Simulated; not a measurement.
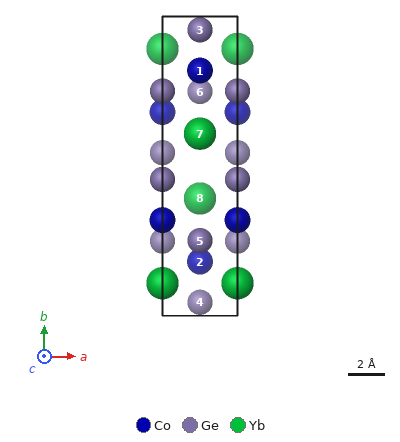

Fig. 1: The structure (spheres-only view of the cell 2 times as large as that of the calculation, set on its symmetry axes, along the c axis; atoms are numbered from 1 in the order of the input). An atom can appear more than once, as a periodic image.

## Single-point calculation, with input and output: YbCoGe₂ (part 1 of 2)

The run: single-point calculation of YbCoGe₂ (Cmcm, 8 atoms in the cell). Method and program: DFT PBEsol, scalar-relativistic, plane waves, PAW, spin-polarised.

The structure derives from a Materials Project entry. Figures and captions count atoms from 1; the log counts them from 0 in places.

**Output**
```
basis.fft_grid_basis auto: the FFT boxes are laid along the combinations [[1, 1, 0], [0, 1, 0], [0, 0, 1]] of the cell's own vectors, 4.221, 8.676 and 4.129 Å long. The dense box has 30×60×30 points. Along the cell's own vectors, as sized, it would have 60×60×30, 2.00 times as many. Of the 8 symmetry operations that the crystal satisfies within crystal.symmetry.tolerance (time reversal apart; of a slab, those that keep its plane) the dense box along the cell's own vectors carries 8, and the one as laid loses 4 of those. basis.fft_grid_basis: typed keeps the cell's own vectors: state it where this run's energies or levels are differenced outside the engine with another run's, or held beside a run that keeps those vectors.
Yb: projections on atomic orbitals take those of the free atom [Kr 4d10] 4f14 5s2 5p6 5d0 6s2, of charge +0.00 (hamiltonian.pseudopotentials.projection_atoms); the dataset's partial waves leave at most 1.5e-4 of an orbital's norm unspanned inside its sphere
Engine: dft, x86_64-unknown-linux-gnu
Pseudopotentials: kind: paw
Pseudopotential: Co, paw, valence charge 17, recommended cutoff 420 eV (normal), Co.paw
Pseudopotential: Ge, paw, valence charge 14, recommended cutoff 420 eV (normal), Ge.paw
Pseudopotential: Yb, paw, valence charge 24, recommended cutoff 420 eV (normal), Yb.paw
Functional definition: PBEsol
  exchange = pbesol_x
  correlation = pbesol_c
Crystal: 8 atoms, lattice volume = 146.665 Å³
Basis set: ecut = 420 eV, 2863 PW (Γ), FFT grids on a1+a2, a2, a3, exchange–correlation on 60×120×60 points (8 copies of the dense FFT grid, shifted against one another)
Bands: 85, of which v1, the nominal top of the filled ones, is band 69 counted from 1 (68 counted from 0)
Symmetry: 8 space group operations
Space group: Cmcm (ITA 63), of the structure as read, at distance tolerance 5.3e-5 Å
Magnetic group: BNS 63.457 (UNI 555), of the structure as read, at distance tolerance 5.3e-5 Å
k-points: 21 of 64
Non-local potential: Co, projectors of the file, l = 0: 3, l = 1: 2, l = 2: 3, l = 3: 1
Non-local potential: Ge, projectors of the file, l = 0: 2, l = 1: 2, l = 2: 3, l = 3: 1
Non-local potential: Yb, projectors of the file, l = 0: 3, l = 1: 2, l = 2: 2, l = 3: 3
PAW form: soft (Blöchl's): semilocal exchange-correlation on the pseudo side does not see the compensation charge
PAW frozen core: Co, regenerated for the run's functional, and the local potential with it (the file was generated under x = pbe(κ = 0.804, μ = 0.2195149727645171), c = pbe(β = 0.06672455060314922))
PAW frozen core: Ge, regenerated for the run's functional, and the local potential with it (the file was generated under x = pbe(κ = 0.804, μ = 0.2195149727645171), c = pbe(β = 0.06672455060314922))
PAW frozen core: Yb, regenerated for the run's functional, and the local potential with it (the file was generated under x = pbe(κ = 0.804, μ = 0.2195149727645171), c = pbe(β = 0.06672455060314922))
PAW one-centre angular grid: Co, 590 points (default); XC on 64 Gauss nodes
PAW one-centre angular grid: Ge, 590 points (default); XC on 64 Gauss nodes
PAW one-centre angular grid: Yb, 590 points (default); XC on 64 Gauss nodes
Initial density: superposition of atomic densities (chi_scale 0.1, normalization cell)
Starting moments: Σ|m| = 3 μB on 2 of 8 sites
Initial wavefunctions: pseudopotential atomic-orbital guess
Functional: x = pbesol(κ = 0.804, μ = 0.12345679012345678), c = pbesol(β = 0.046)
SCF iter   1: F=—  HF=-54566.285629 eV  |F-HF|=—  |Δ(HF+E_count)|=         —  Δρ=2.23e-1 (↑1.51e-1 ↓2.23e-1)  dr2=2.29e2  dr2_m=5.39e0  M=0.353 μB ∫|m|=0.609 μB  β_m=0.30  ethr=3.10e-3  ⟨swp⟩=6.1  Hψ=15054  notcnv=0  defer=15
preconditioner: auto → Kerker (q_TF=auto, 2.701 Å⁻¹)  [metal: Δε(μ)=0.003 eV  Ē_g=15.377 eV  σ=0.100 eV  W_gap=0.02  n_scr=44 (ndim 8)  ℏωp=33.3 eV  f_vac=0.000  D(μ)=78.05/eV (n_scr^D=2360)]
spin=Collinear: Kerker preconditioning applied to the charge; magnetization (m = ρ↑ − ρ↓) channel mixes plain (no charge-response kernel on spin).
SCF iter   2: F=—  HF=-54591.075453 eV  |F-HF|=—  |Δ(HF+E_count)|=    2.48e1  Δρ=1.57e-1 (↑1.54e-1 ↓1.57e-1)  dr2=9.85e1  dr2_m=4.83e-2  M=2.560 μB ∫|m|=2.647 μB  β_m=1.00  ethr=3.10e-3  ⟨swp⟩=4.0  Hψ=10161  notcnv=0  defer=270
SCF iter   3: F=—  HF=-54562.684615 eV  |F-HF|=—  |Δ(HF+E_count)|=    2.84e1  Δρ=7.33e-2 (↑5.71e-2 ↓7.33e-2)  dr2=1.89e1  dr2_m=1.21e0  M=1.199 μB ∫|m|=1.291 μB  β_m=0.30  ethr=3.10e-3  ⟨swp⟩=4.0  Hψ=10956  notcnv=0  defer=360
SCF iter   4: F=—  HF=-54558.807074 eV  |F-HF|=—  |Δ(HF+E_count)|=    3.88e0  Δρ=4.77e-2 (↑4.77e-2 ↓4.52e-2)  dr2=8.95e0  dr2_m=6.18e-1  M=1.192 μB ∫|m|=1.284 μB  β_m=0.30  ethr=3.10e-3  ⟨swp⟩=3.0  Hψ=6743  notcnv=0  defer=389
SCF iter   5: F=—  HF=-54576.288481 eV  |F-HF|=—  |Δ(HF+E_count)|=    1.75e1  Δρ=3.31e-1 (↑3.07e-1 ↓3.31e-1)  dr2=6.08e2  dr2_m=1.71e0  M=0.432 μB ∫|m|=0.515 μB  β_m=0.30  ethr=3.10e-3  ⟨swp⟩=5.0  Hψ=8985  notcnv=0  defer=305
SCF iter   6: F=—  HF=-54559.491995 eV  |F-HF|=—  |Δ(HF+E_count)|=    1.68e1  Δρ=7.68e-2 (↑6.55e-2 ↓7.68e-2)  dr2=3.23e1  dr2_m=5.28e-2  M=1.641 μB ∫|m|=1.694 μB  β_m=1.00  ethr=3.10e-3  ⟨swp⟩=4.1  Hψ=9771  notcnv=0  defer=144
SCF iter   7: F=—  HF=-54557.993860 eV  |F-HF|=—  |Δ(HF+E_count)|=    1.50e0  Δρ=3.38e-2 (↑3.38e-2 ↓2.99e-2)  dr2=4.98e0  dr2_m=1.76e-1  M=1.200 μB ∫|m|=1.243 μB  β_m=0.30  ethr=3.10e-3  ⟨swp⟩=2.5  Hψ=4980  notcnv=0  defer=363
SCF iter   8: F=—  HF=-54558.011836 eV  |F-HF|=—  |Δ(HF+E_count)|=   1.80e-2  Δρ=3.30e-2 (↑3.30e-2 ↓2.52e-2)  dr2=5.14e0  dr2_m=8.15e-2  M=1.214 μB ∫|m|=1.256 μB  β_m=0.30  ethr=3.10e-3  ⟨swp⟩=2.0  Hψ=4905  notcnv=0  defer=374
SCF iter   9: F=—  HF=-54557.230673 eV  |F-HF|=—  |Δ(HF+E_count)|=   7.81e-1  Δρ=1.82e-2 (↑5.54e-3 ↓1.82e-2)  dr2=2.66e-1  dr2_m=1.75e-1  M=1.006 μB ∫|m|=1.046 μB  β_m=0.30  ethr=3.10e-3  ⟨swp⟩=2.9  Hψ=4533  notcnv=0  defer=374
SCF iter  10: F=—  HF=-54557.415348 eV  |F-HF|=—  |Δ(HF+E_count)|=   1.85e-1  Δρ=1.32e-2 (↑1.32e-2 ↓1.32e-2)  dr2=6.99e-1  dr2_m=9.68e-2  M=0.981 μB ∫|m|=1.013 μB  β_m=0.30  ethr=1.93e-4  ⟨swp⟩=2.2  Hψ=6866  notcnv=0  defer=366
SCF iter  11: F=—  HF=-54557.335666 eV  |F-HF|=—  |Δ(HF+E_count)|=   7.97e-2  Δρ=1.45e-2 (↑5.61e-3 ↓1.45e-2)  dr2=2.50e-1  dr2_m=1.09e-1  M=0.880 μB ∫|m|=0.919 μB  β_m=0.30  ethr=1.93e-4  ⟨swp⟩=2.0  Hψ=6129  notcnv=0  defer=366
SCF iter  12: F=—  HF=-54557.345260 eV  |F-HF|=—  |Δ(HF+E_count)|=   9.59e-3  Δρ=1.22e-2 (↑1.22e-2 ↓8.25e-3)  dr2=4.19e-1  dr2_m=5.22e-2  M=0.877 μB ∫|m|=0.905 μB  β_m=0.30  ethr=1.81e-4  ⟨swp⟩=1.3  Hψ=4133  notcnv=0  defer=361
SCF iter  13: F=—  HF=-54557.346914 eV  |F-HF|=—  |Δ(HF+E_count)|=   1.65e-3  Δρ=1.08e-2 (↑1.08e-2 ↓7.33e-3)  dr2=3.13e-1  dr2_m=4.32e-2  M=0.829 μB ∫|m|=0.855 μB  β_m=0.30  ethr=1.81e-4  ⟨swp⟩=1.4  Hψ=3228  notcnv=0  defer=361
SCF iter  14: F=—  HF=-54557.356443 eV  |F-HF|=—  |Δ(HF+E_count)|=   9.53e-3  Δρ=1.04e-2 (↑1.04e-2 ↓6.80e-3)  dr2=3.08e-1  dr2_m=3.42e-2  M=0.788 μB ∫|m|=0.812 μB  β_m=0.30  ethr=1.81e-4  ⟨swp⟩=1.3  Hψ=3229  notcnv=0  defer=361
Mixer restart at iter 14: flushing history
spin-set hold released at iteration 14 (site moments contracting): the magnetisation degrees of freedom join the quasi-Newton model from the next iteration; the mixer history was flushed
SCF iter  15: F=—  HF=-54557.561088 eV  |F-HF|=—  |Δ(HF+E_count)|=   2.05e-1  Δρ=4.72e-2 (↑2.91e-2 ↓4.72e-2)  dr2=8.71e0  dr2_m=1.50e-1  M=0.710 μB ∫|m|=0.759 μB  β_m=0.08  ethr=1.81e-4  ⟨swp⟩=2.9  Hψ=6134  notcnv=0  defer=361  recentre
SCF iter  16: F=—  HF=-54557.353211 eV  |F-HF|=—  |Δ(HF+E_count)|=   2.08e-1  Δρ=9.51e-3 (↑9.51e-3 ↓6.08e-3)  dr2=2.36e-1  dr2_m=3.26e-2  M=0.772 μB ∫|m|=0.795 μB  β_m=0.01  ethr=1.81e-4  ⟨swp⟩=2.3  Hψ=5841  notcnv=0  defer=352
SCF iter  17: F=—  HF=-54557.344422 eV  |F-HF|=—  |Δ(HF+E_count)|=   8.79e-3  Δρ=6.39e-3 (↑6.39e-3 ↓4.80e-3)  dr2=4.08e-2  dr2_m=3.39e-2  M=0.748 μB ∫|m|=0.772 μB  β_m=0.02  ethr=1.71e-4  ⟨swp⟩=1.3  Hψ=3229  notcnv=0  defer=352
SCF iter  18: F=—  HF=-54557.365231 eV  |F-HF|=—  |Δ(HF+E_count)|=   2.08e-2  Δρ=1.39e-2 (↑6.52e-3 ↓1.39e-2)  dr2=5.27e-1  dr2_m=4.13e-2  M=0.676 μB ∫|m|=0.702 μB  β_m=0.02  ethr=2.95e-5  ⟨swp⟩=2.0  Hψ=5932  notcnv=0  defer=352  recentre
SCF iter  19: F=—  HF=-54557.347448 eV  |F-HF|=—  |Δ(HF+E_count)|=   1.78e-2  Δρ=6.73e-3 (↑3.22e-3 ↓6.73e-3)  dr2=2.29e-2  dr2_m=3.07e-2  M=0.685 μB ∫|m|=0.706 μB  β_m=0.06  ethr=2.95e-5  ⟨swp⟩=2.0  Hψ=5119  notcnv=0  defer=354
SCF iter  20: F=—  HF=-54557.371157 eV  |F-HF|=—  |Δ(HF+E_count)|=   2.37e-2  Δρ=1.38e-2 (↑7.90e-3 ↓1.38e-2)  dr2=6.56e-1  dr2_m=2.42e-2  M=0.576 μB ∫|m|=0.596 μB  β_m=0.02  ethr=1.66e-5  ⟨swp⟩=2.1  Hψ=5687  notcnv=0  defer=354  recentre
SCF iter  21: F=—  HF=-54557.378652 eV  |F-HF|=—  |Δ(HF+E_count)|=   7.49e-3  Δρ=1.04e-2 (↑1.04e-2 ↓8.26e-3)  dr2=4.34e-1  dr2_m=1.76e-2  M=0.649 μB ∫|m|=0.665 μB  β_m=0.02  ethr=1.66e-5  ⟨swp⟩=3.0  Hψ=6750  notcnv=0  defer=354
SCF iter  22: F=—  HF=-54557.352330 eV  |F-HF|=—  |Δ(HF+E_count)|=   2.63e-2  Δρ=5.13e-3 (↑5.13e-3 ↓4.04e-3)  dr2=6.44e-2  dr2_m=1.39e-2  M=0.590 μB ∫|m|=0.605 μB  β_m=0.03  ethr=1.66e-5  ⟨swp⟩=2.0  Hψ=5723  notcnv=0  defer=353
SCF iter  23: F=—  HF=-54557.352715 eV  |F-HF|=—  |Δ(HF+E_count)|=   3.84e-4  Δρ=2.61e-3 (↑1.75e-3 ↓2.61e-3)  dr2=1.92e-3  dr2_m=6.08e-3  M=0.461 μB ∫|m|=0.473 μB  β_m=0.05  ethr=1.66e-5  ⟨swp⟩=2.0  Hψ=4204  notcnv=0  defer=353
SCF iter  24: F=—  HF=-54557.356022 eV  |F-HF|=—  |Δ(HF+E_count)|=   3.31e-3  Δρ=3.05e-3 (↑1.39e-3 ↓3.05e-3)  dr2=2.04e-2  dr2_m=2.41e-3  M=0.257 μB ∫|m|=0.263 μB  β_m=0.05  ethr=1.39e-6  ⟨swp⟩=3.0  Hψ=6853  notcnv=0  defer=353
SCF iter  25: F=—  HF=-54557.355625 eV  |F-HF|=—  |Δ(HF+E_count)|=   3.98e-4  Δρ=1.29e-3 (↑1.18e-3 ↓1.29e-3)  dr2=5.32e-4  dr2_m=1.83e-3  M=0.211 μB ∫|m|=0.217 μB  β_m=0.53  ethr=1.39e-6  ⟨swp⟩=2.0  Hψ=4771  notcnv=0  defer=353
SCF iter  26: F=—  HF=-54557.356049 eV  |F-HF|=—  |Δ(HF+E_count)|=   4.24e-4  Δρ=1.74e-3 (↑1.54e-3 ↓1.74e-3)  dr2=1.04e-2  dr2_m=1.48e-3  M=0.267 μB ∫|m|=0.271 μB  β_m=0.54  ethr=3.86e-7  ⟨swp⟩=3.0  Hψ=8200  notcnv=0  defer=353
SCF iter  27: F=—  HF=-54557.356428 eV  |F-HF|=—  |Δ(HF+E_count)|=   3.79e-4  Δρ=9.27e-4 (↑8.36e-4 ↓9.27e-4)  dr2=2.61e-3  dr2_m=3.95e-4  M=0.117 μB ∫|m|=0.118 μB  β_m=0.68  ethr=3.86e-7  ⟨swp⟩=2.4  Hψ=6177  notcnv=0  defer=353
SCF iter  28: F=—  HF=-54557.356953 eV  |F-HF|=—  |Δ(HF+E_count)|=   5.25e-4  Δρ=1.28e-3 (↑1.15e-3 ↓1.28e-3)  dr2=7.26e-3  dr2_m=7.29e-5  M=0.014 μB ∫|m|=0.015 μB  β_m=0.76  ethr=3.86e-7  ⟨swp⟩=2.1  Hψ=5858  notcnv=0  defer=360
SCF iter  29: F=—  HF=-54557.356992 eV  |F-HF|=—  |Δ(HF+E_count)|=   3.82e-5  Δρ=1.52e-3 (↑9.90e-4 ↓1.52e-3)  dr2=9.05e-3  dr2_m=1.33e-4  M=0.047 μB ∫|m|=0.047 μB  β_m=0.88  ethr=3.86e-7  ⟨swp⟩=2.1  Hψ=6245  notcnv=0  defer=360
SCF iter  30: F=—  HF=-54557.356577 eV  |F-HF|=—  |Δ(HF+E_count)|=   4.15e-4  Δρ=2.34e-4 (↑2.34e-4 ↓5.74e-5)  dr2=7.27e-5  dr2_m=2.29e-5  M=-0.001 μB ∫|m|=0.009 μB  β_m=0.94  ethr=3.86e-7  ⟨swp⟩=2.0  Hψ=5851  notcnv=0  defer=360
SCF iter  31: F=—  HF=-54557.356585 eV  |F-HF|=—  |Δ(HF+E_count)|=   7.87e-6  Δρ=1.52e-4 (↑1.52e-4 ↓9.67e-5)  dr2=7.08e-5  dr2_m=2.21e-6  M=-0.011 μB ∫|m|=0.011 μB  β_m=0.87  ethr=5.27e-8  ⟨swp⟩=2.1  Hψ=6088  notcnv=0  defer=360
SCF iter  32: F=—  HF=-54557.356583 eV  |F-HF|=—  |Δ(HF+E_count)|=   1.60e-6  Δρ=1.09e-4 (↑1.01e-4 ↓1.09e-4)  dr2=6.64e-5  dr2_m=3.72e-7  M=-0.004 μB ∫|m|=0.004 μB  β_m=0.70  ethr=5.13e-8  ⟨swp⟩=2.0  Hψ=4922  notcnv=0  defer=360
SCF iter  33: F=—  HF=-54557.356581 eV  |F-HF|=—  |Δ(HF+E_count)|=   2.51e-6  Δρ=2.96e-5 (↑2.84e-5 ↓2.96e-5)  dr2=4.40e-6  dr2_m=5.90e-9  M=-0.000 μB ∫|m|=0.000 μB  β_m=0.78  ethr=4.81e-8  ⟨swp⟩=1.4  Hψ=3441  notcnv=0  defer=360
SCF iter  34: F=—  HF=-54557.356580 eV  |F-HF|=—  |Δ(HF+E_count)|=   1.71e-7  Δρ=1.13e-5 (↑1.13e-5 ↓1.06e-5)  dr2=7.89e-7  dr2_m=1.67e-9  M=-0.000 μB ∫|m|=0.000 μB  β_m=0.60  ethr=3.19e-9  ⟨swp⟩=2.0  Hψ=5728  notcnv=0  defer=360
SCF iter  35: F=—  HF=-54557.356580 eV  |F-HF|=—  |Δ(HF+E_count)|=   2.77e-8  Δρ=6.60e-6 (↑6.44e-6 ↓6.60e-6)  dr2=2.07e-7  dr2_m=8.26e-10  M=-0.000 μB ∫|m|=0.000 μB  β_m=0.80  ethr=5.71e-10  ⟨swp⟩=1.3  Hψ=3352  notcnv=0  defer=360
SCF iter  36: F=—  HF=-54557.356580 eV  |F-HF|=—  |Δ(HF+E_count)|=   2.37e-8  Δρ=7.25e-6 (↑7.20e-6 ↓7.25e-6)  dr2=2.51e-7  dr2_m=1.04e-9  M=-0.000 μB ∫|m|=0.000 μB  β_m=0.60  ethr=1.50e-10  ⟨swp⟩=2.0  Hψ=4123  notcnv=0  defer=360
iter 37 did not close the SCF: its close was put off for a magnetic moment that had not settled (scf_convergence_deferred on its scf_iter line)
SCF iter  37: F=-54557.356580 eV  HF=-54557.356580 eV  |F-HF|=1.30e-8  |Δ(HF+E_count)|=   3.07e-8  Δρ=1.86e-6 (↑1.86e-6 ↓1.49e-6)  dr2=1.34e-8  dr2_m=1.45e-10  M=-0.000 μB ∫|m|=0.000 μB  β_m=0.69  ethr=7.25e-11  ⟨swp⟩=11.5  Hψ=19941  notcnv=0
SCF iter  38: F=-54557.356580 eV  HF=-54557.356580 eV  |F-HF|=2.47e-10  |Δ(HF+E_count)|=  7.06e-10  Δρ=2.20e-7 (↑2.08e-7 ↓2.20e-7)  dr2=1.90e-10  dr2_m=1.15e-11  M=-0.000 μB ∫|m|=0.000 μB  ethr=9.68e-12  ⟨swp⟩=2.6  Hψ=10897  notcnv=0
WARN: the starting moments were not kept: the SCF closed with an absolute magnetisation of 7.5e-6 μB, where they sum to 3 μB in size (2 sites). That is at most 0.1 of that sum. Measured as dr2_m measures the in/out step, that magnetisation stands 5.0e-12 eV from none, at or under the dr2_threshold of 1.0e-7 eV: it is no larger than a step whose dr2_m would equal this threshold. The system may hold no moment; this SCF shows only that its start led to no more than that. To try another start: raise the starting moments (crystal.atoms[].spin, magnetization.per_species, magnetization.initial_magnetization, or on a non-collinear deck that types none of these the spinor_matrix: blocks that start its atoms; where the total moment is fixed, keep their sum and leave initial_magnetization as it is; typed ones take the place of any that the run laid by itself, positive ones on a crystal's lanthanoids without a Hubbard term where scf.initial_density.shell_occupations: [] is typed) or, if the notice of its spin-set hold's release reads "site moments contracting" or "site moments show no strong build", lengthen the hold (scf.mixing.spin_hold: { on: { confirm: 4 } }). Each may lead to a state that holds a moment. A second SCF, from the converged charge density, with the starting moments and any scf.initial_density.shell_occupations laid on it anew, would have followed, and was not run: the deck does not ask for one (magnetization.retry_lost_moments is false, the default). To let it run, set magnetization.retry_lost_moments: true and run the deck again, where that key's refused combinations let it; where memory then withholds it, that run's warning says so.
SCF 1 converged in 38 iterations: F = -54557.356580 eV  dr2 = 1.90e-10
  greatest PAW one-centre occupation: 1.001 electrons in one spin orbital (limit 2), on the Co atom at site 1 (counted from 0), in its partial waves of l = 1
```

The PBEsol single point behind this (8 atoms in its input) took 10 s of wall time on 8 threads of Intel Xeon 6975P-C (Granite Rapids), with a peak memory of 1.1 GiB. Launch command: `dft run input.yaml --threads 8 --pin off --max-ram 14336MiB --backend cpu --events-out ev --progress --plain --runs-dir out`. The host was shared, and the program was a development build.
